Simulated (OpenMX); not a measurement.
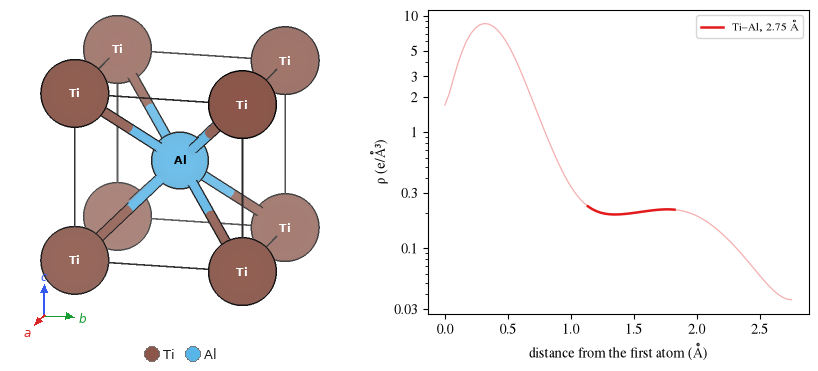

Figure. TiAl. Valence pseudo-density along straight lines between neighbouring atoms. Thin, pale parts lie inside the atomic spheres. The structure is drawn too.

Space group Pm-3m; a structure from a database of computed crystals, not necessarily the ambient phase.

Level of theory: OpenMX, OpenMX Kohn-Sham DFT of a periodic cell, PBE with D4, OpenMX 2013 PBE set.

In a pseudopotential calculation such maps are meaningful between the atoms, not at the nuclei.

```
CELL_PARAMETERS angstrom
3.17906 0.00000 0.00000
0.00000 3.17906 0.00000
0.00000 0.00000 3.17906
ATOMIC_POSITIONS crystal
Ti 0.00000 0.00000 0.00000
Al 0.50000 0.50000 0.50000
```

Q: What can be read from the curves?

A: Ti–Al (2.75 Å): the density is about 0.2 e/Å³ at the midpoint.

The PBE+D4 band structure behind this (2 atoms in its input) needed 83 s of wall time on one thread of Intel Xeon 6975P-C (Granite Rapids). The host was shared, so the time is rough.
